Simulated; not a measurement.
# C10H11ClHfO: a spread of methods and bases

Aim: run C10H11ClHfO under a spread of inputs, and see what each costs and gives.

Computed with an electronic-structure code, Gaussian basis. Level: the settings change from run to run.

### Step 1. The geometry

The structure was relaxed beforehand with PBE0-D4 in a triple-zeta def2 set. Hf takes a core potential in def2 sets; no spin-orbit term is included.

SMILES `[OH][Hf]12345678([Cl])([C@H]9[C@@H]1[C@@H]2[C@@H]3[C@H]94)[C@H]1[C@@H]5[C@@H]6[C@@H]7[C@H]18`, 24 atoms, charge 0, spin multiplicity 1.

Atoms are counted from 1 here; the program's logs count them from 0.

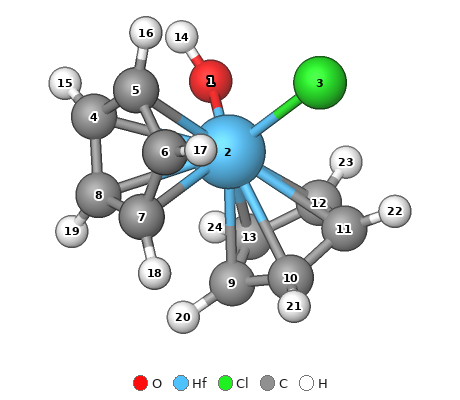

The structure; oxygen red, hafnium blue, chlorine green, carbon grey, hydrogen white; atoms are numbered from 1 in the order of the file.

As a file:

```xyz
24

O    -1.18193   -0.10951   -2.04698
Hf   -0.37289    0.36762   -0.31115
Cl   -1.38135    2.54971    0.03934
C    -1.81673   -1.59517    0.42217
C    -2.34395   -0.46405    1.06868
C    -1.37811   -0.00198    1.99449
C    -0.25450   -0.83844    1.90667
C    -0.51422   -1.81784    0.91464
C     2.05110   -0.32365   -0.25128
C     1.99910    0.96062    0.34020
C     1.64201    1.88372   -0.66414
C     1.45477    1.17480   -1.86561
C     1.71179   -0.19019   -1.61225
H    -2.08288   -0.40785   -2.16551
H    -2.30192   -2.17652   -0.34747
H    -3.30443   -0.00742    0.88246
H    -1.47974    0.86602    2.62749
H     0.65173   -0.74797    2.48640
H     0.14823   -2.61614    0.61525
H     2.31478   -1.24263    0.25004
H     2.20425    1.19648    1.37429
H     1.48917    2.94202   -0.52368
H     1.12266    1.59058   -2.80455
H     1.62309   -0.99220   -2.32950
```

### Step 2. r2SCAN/def2-TZVPP

Set apart from the defaults: relativity set to none, the search for lower states set to light.

in.yaml reads:

```yaml
crystal:
  periodic: [false, false, false]
  atoms:
    - {symbol: O, position_ang: [-1.181934, -0.109511, -2.046975]}
    - {symbol: Hf, position_ang: [-0.372890, 0.367623, -0.311148]}
    - {symbol: Cl, position_ang: [-1.381348, 2.549710, 0.039340]}
    - {symbol: C, position_ang: [-1.816730, -1.595168, 0.422167]}
    - {symbol: C, position_ang: [-2.343949, -0.464052, 1.068684]}
    - {symbol: C, position_ang: [-1.378112, -0.001984, 1.994494]}
    - {symbol: C, position_ang: [-0.254502, -0.838441, 1.906672]}
    - {symbol: C, position_ang: [-0.514224, -1.817841, 0.914636]}
    - {symbol: C, position_ang: [2.051102, -0.323647, -0.251275]}
    - {symbol: C, position_ang: [1.999098, 0.960617, 0.340197]}
    - {symbol: C, position_ang: [1.642010, 1.883716, -0.664136]}
    - {symbol: C, position_ang: [1.454765, 1.174804, -1.865607]}
    - {symbol: C, position_ang: [1.711791, -0.190194, -1.612255]}
    - {symbol: H, position_ang: [-2.082884, -0.407851, -2.165505]}
    - {symbol: H, position_ang: [-2.301922, -2.176522, -0.347475]}
    - {symbol: H, position_ang: [-3.304428, -0.007418, 0.882460]}
    - {symbol: H, position_ang: [-1.479744, 0.866021, 2.627491]}
    - {symbol: H, position_ang: [0.651733, -0.747974, 2.486403]}
    - {symbol: H, position_ang: [0.148229, -2.616142, 0.615247]}
    - {symbol: H, position_ang: [2.314783, -1.242632, 0.250037]}
    - {symbol: H, position_ang: [2.204250, 1.196480, 1.374289]}
    - {symbol: H, position_ang: [1.489165, 2.942017, -0.523675]}
    - {symbol: H, position_ang: [1.122663, 1.590582, -2.804553]}
    - {symbol: H, position_ang: [1.623089, -0.992203, -2.329501]}
basis:
  gaussian: {orbitals: def2-TZVPP}
hamiltonian: {xc: {name: r2SCAN}, pseudopotentials: {relativity: none}}
scf: {lower_state_search: light}
output: {forces: true}
```

Started as:

```
> dft run in.yaml --threads 11 --pin off --events-out ev --progress --plain --max-ram 174080MiB --backend cuda --devices 0, --max-vram 75GiB
```

Output, shortened:

```text
Functional definition: r2SCAN
  name "r2SCAN"
  cite "Furness, Kaplan, Ning, Perdew & Sun, J. Phys. Chem. Lett. 11, 8208 (2020) doi:10.1021/acs.jpclett.0c02405"
  cite "Furness, Kaplan, Ning, Perdew & Sun, J. Phys. Chem. Lett. 11, 9248 (2020) doi:10.1021/acs.jpclett.0c03077"
  parent r2scan
[...]
3252 factors; their error is unknown
[...]
mean field -26429.42492660 eV, -971.2634515447 hartree, gradient 5.5e-5 eV, S^2 0.000000; 0 other end points of the search recorded, 0 dependent functions left out
[...]
reference -26429.42494341 eV, -971.2634521627 hartree; 54, 54 occupied and 539, 539 virtual orbitals, 3252 factors
Total energy: -26429.42494341 eV, -971.2634521627 hartree
Atom 0 at    -1.181934    -0.109511    -2.046975 Å, force     0.018021     0.012317    -0.082315 eV/Å
Atom 1 at    -0.372890     0.367623    -0.311148 Å, force    -0.037746     0.035719     0.018089 eV/Å
Atom 2 at    -1.381348     2.549710     0.039340 Å, force    -0.050486     0.080455    -0.010469 eV/Å
Atom 3 at    -1.816730    -1.595168     0.422167 Å, force    -0.130004    -0.152745    -0.120954 eV/Å
Atom 4 at    -2.343949    -0.464052     1.068684 Å, force    -0.224910     0.068605    -0.014283 eV/Å
Atom 5 at    -1.378112    -0.001984     1.994494 Å, force    -0.043564     0.145098     0.174027 eV/Å
Atom 6 at    -0.254502    -0.838441     1.906672 Å, force     0.163794    -0.015187     0.160922 eV/Å
[...]
Atom 8 at     2.051102    -0.323647    -0.251275 Å, force     0.116317    -0.185831     0.085232 eV/Å
Atom 9 at     1.999098     0.960617     0.340197 Å, force     0.091348     0.069949     0.197577 eV/Å
Atom 10 at     1.642010     1.883716    -0.664136 Å, force     0.037406     0.230651     0.009889 eV/Å
Atom 11 at     1.454765     1.174804    -1.865607 Å, force    -0.023328     0.100120    -0.208540 eV/Å
Atom 12 at     1.711791    -0.190194    -1.612255 Å, force     0.033552    -0.158802    -0.159886 eV/Å
Atom 13 at    -2.082884    -0.407851    -2.165505 Å, force    -0.065002    -0.027717    -0.002726 eV/Å
Atom 14 at    -2.301922    -2.176522    -0.347475 Å, force     0.002779     0.008569    -0.002627 eV/Å
Atom 15 at    -3.304428    -0.007418     0.882460 Å, force     0.007640    -0.001821     0.000261 eV/Å
Atom 16 at    -1.479744     0.866021     2.627491 Å, force     0.001366    -0.007162    -0.004874 eV/Å
Atom 17 at     0.651733    -0.747974     2.486403 Å, force    -0.000534    -0.001190    -0.008508 eV/Å
Atom 18 at     0.148229    -2.616142     0.615247 Å, force    -0.002299     0.003159     0.000617 eV/Å
Atom 19 at     2.314783    -1.242632     0.250037 Å, force    -0.005317     0.008030    -0.000031 eV/Å
Atom 20 at     2.204250     1.196480     1.374289 Å, force    -0.003817    -0.001395    -0.004451 eV/Å
Atom 21 at     1.489165     2.942017    -0.523675 Å, force     0.001925    -0.014467    -0.001763 eV/Å
Atom 22 at     1.122663     1.590582    -2.804553 Å, force    -0.000554    -0.001839     0.005605 eV/Å
Atom 23 at     1.623089    -0.992203    -2.329501 Å, force    -0.000842     0.002632     0.004048 eV/Å
Dipole moment:     0.188032    -0.633979     0.185334 e Å
```

Run time: 5.5 s. Hardware: 1 × H100 with 11 threads of AMD EPYC 7R13, shared host; peak host memory 1.2 GiB.

Largest force 0.236 eV/Å, dipole 3.30 D.

### Step 3. B97M-V/x2c-TZVPPall

This run has finite nuclei, high accuracy, the search for lower states set to off.

in.yaml: that of step 2 with these lines changed.

```diff
@@ -28,5 +28,6 @@
 basis:
-  gaussian: {orbitals: def2-TZVPP}
-hamiltonian: {xc: {name: r2SCAN}, pseudopotentials: {relativity: none}}
-scf: {lower_state_search: light}
+  gaussian: {orbitals: x2c-TZVPPall, nuclear_model: gaussian}
+hamiltonian: {xc: {name: B97M-V}}
+accuracy: high
+scf: {lower_state_search: off}
 output: {forces: true}
```

Same command.

Output, shortened:

```text
Functional definition: B97M-V
  name "B97M-V"
  cite "Mardirossian & Head-Gordon, J. Chem. Phys. 142, 074111 (2015) doi:10.1063/1.4907719"
  cite "Becke, J. Chem. Phys. 107, 8554 (1997) doi:10.1063/1.475007"
  cite "Vydrov & Van Voorhis, J. Chem. Phys. 133, 244103 (2010) doi:10.1063/1.3521275"
  # Of w^i u^j: cxij and so on, Table III.
[...]
  gx(w, u) = cx00 + cx01*u + cx02*u^2 + (cx10 + cx11*u)*w
  gss(w, u) = css00 + css02*u^2 + css10*w + (css32*w^3 + css42*w^4)*u^2
  gos(w, u) = cos00 + cos01*u + cos03*u^3 + cos10*w + cos32*w^3*u^2
[...]
      + integral(e_c_pw_mod_opposite_spin*gos(b97_w_opposite, b97_u_opposite)) + vv10(b, c)
[...]
11078 factors; integrals over basis functions are off by at most 2.2e-7 eV
[...]
mean field -435414.69359783 eV, -16001.1948550406 hartree, gradient 2.0e-8 eV, S^2 0.000000; 0 other end points of the search recorded, 0 dependent functions left out
[...]
Atom 16 at    -1.479744     0.866021     2.627491 Å, force     0.027777    -0.188360    -0.147919 eV/Å
Atom 17 at     0.651733    -0.747974     2.486403 Å, force    -0.179316    -0.011647    -0.135354 eV/Å
Atom 18 at     0.148229    -2.616142     0.615247 Å, force    -0.133266     0.171479     0.059430 eV/Å
Atom 19 at     2.314783    -1.242632     0.250037 Å, force    -0.072652     0.190614    -0.097906 eV/Å
Atom 20 at     2.204250     1.196480     1.374289 Å, force    -0.053074    -0.054588    -0.214256 eV/Å
Atom 21 at     1.489165     2.942017    -0.523675 Å, force     0.023105    -0.246105    -0.027786 eV/Å
Atom 22 at     1.122663     1.590582    -2.804553 Å, force     0.069039    -0.090066     0.205910 eV/Å
Atom 23 at     1.623089    -0.992203    -2.329501 Å, force     0.015099     0.170430     0.157992 eV/Å
Dipole moment:     0.211461    -0.646067     0.203816 e Å
Checks for a lower state left out: stability, starts, cluster_reference, orbital_swaps, neighbouring_geometries, increment
```

It took 21 s on 1 × H100 with 11 threads of AMD EPYC 7R13, shared host; peak host memory 3.4 GiB.

Largest force 0.249 eV/Å, dipole 3.41 D.

### Step 4. SPW92/def2-TZVPD

Options: a grid of angular degree 11.

in.yaml: that of step 3 with these lines changed.

```diff
@@ -28,6 +28,4 @@
 basis:
-  gaussian: {orbitals: x2c-TZVPPall, nuclear_model: gaussian}
-hamiltonian: {xc: {name: B97M-V}}
-accuracy: high
-scf: {lower_state_search: off}
+  gaussian: {orbitals: def2-TZVPD, final_grid: {core_spheres: 5, valence_spheres: 4, degree: 11}}
+hamiltonian: {xc: {name: SPW92}}
 output: {forces: true}
```

Launched as before.

Output, shortened:

```text
Functional definition: SPW92
  name "SPW92"
  cite "Dirac, Proc. Camb. Phil. Soc. 26, 376 (1930) doi:10.1017/S0305004100016108"
  cite "Slater, Phys. Rev. 81, 385 (1951) doi:10.1103/PhysRev.81.385"
  cite "Perdew & Wang, Phys. Rev. B 45, 13244 (1992) doi:10.1103/PhysRevB.45.13244"
[...]
3132 factors; their error is unknown
[...]
mean field -26281.50835508 eV, -965.8276178031 hartree, gradient 2.6e-5 eV, S^2 0.000000; 0 other end points of the search recorded, 0 dependent functions left out
[...]
reference -26281.50843203 eV, -965.8276206309 hartree; 54, 54 occupied and 544, 544 virtual orbitals, 3132 factors
Total energy: -26281.50843203 eV, -965.8276206309 hartree
Atom 0 at    -1.181934    -0.109511    -2.046975 Å, force     0.777494     0.748613     0.052145 eV/Å
Atom 1 at    -0.372890     0.367623    -0.311148 Å, force     0.579167    -0.318992     0.081512 eV/Å
[...]
Atom 14 at    -2.301922    -2.176522    -0.347475 Å, force    -0.144460    -0.181454    -0.323330 eV/Å
Atom 15 at    -3.304428    -0.007418     0.882460 Å, force    -0.260547     0.169638    -0.138463 eV/Å
Atom 16 at    -1.479744     0.866021     2.627491 Å, force     0.035863     0.342980     0.123466 eV/Å
Atom 17 at     0.651733    -0.747974     2.486403 Å, force     0.260613     0.143735     0.211178 eV/Å
Atom 18 at     0.148229    -2.616142     0.615247 Å, force     0.288482    -0.274799    -0.086706 eV/Å
Atom 19 at     2.314783    -1.242632     0.250037 Å, force     0.183947    -0.357037     0.228725 eV/Å
Atom 20 at     2.204250     1.196480     1.374289 Å, force     0.038277     0.078968     0.372419 eV/Å
Atom 21 at     1.489165     2.942017    -0.523675 Å, force    -0.064684     0.433108     0.023603 eV/Å
Atom 22 at     1.122663     1.590582    -2.804553 Å, force    -0.066360     0.113047    -0.382221 eV/Å
Atom 23 at     1.623089    -0.992203    -2.329501 Å, force    -0.009108    -0.355679    -0.213351 eV/Å
Dipole moment:     0.173782    -0.622837     0.177207 e Å
```

It took 5.5 s on 1 × H100 with 11 threads of AMD EPYC 7R13, shared host; peak host memory 1.3 GiB.

Largest force 1.081 eV/Å, dipole 3.22 D.

### Step 5. wB97X/def2-mTZVPP

in.yaml: that of step 4 with these lines changed.

```diff
@@ -28,4 +28,3 @@
 basis:
-  gaussian: {orbitals: def2-TZVPD, final_grid: {core_spheres: 5, valence_spheres: 4, degree: 11}}
-hamiltonian: {xc: {name: SPW92}}
-output: {forces: true}
+  gaussian: {orbitals: def2-mTZVPP}
+hamiltonian: {xc: {name: wB97X}}
```

The command is unchanged.

Output, shortened:

```text
Functional definition: wB97X
  name "wB97X"
  cite "Chai & Head-Gordon, J. Chem. Phys. 128, 084106 (2008) doi:10.1063/1.2834918"
  cite "Becke, J. Chem. Phys. 107, 8554 (1997) doi:10.1063/1.475007"
[...]
  # The coefficients of nought are those of the uniform gas.
[...]
      + exact_x_lr(omega)
[...]
      + integral(e_c_pw_opposite_spin*poly(b97_u_opposite, 1, cos1, cos2, cos3, cos4))
3232 factors; their error is unknown
729 factors; integrals over basis functions are off by at most 5.5e-6 eV
[...]
mean field -26432.02347323 eV, -971.3589463721 hartree, gradient 2.4e-5 eV, S^2 0.000000; 0 other end points of the search recorded, 0 dependent functions left out
reference -26432.02343075 eV, -971.3589448109 hartree; 54, 54 occupied and 278, 278 virtual orbitals, 3232 factors
Total energy: -26432.02343075 eV, -971.3589448109 hartree
```

Wall time 3.5 s (1 × H100 with 11 threads of AMD EPYC 7R13, shared host); peak host memory 1 GiB.

[end of part 1 of 2]
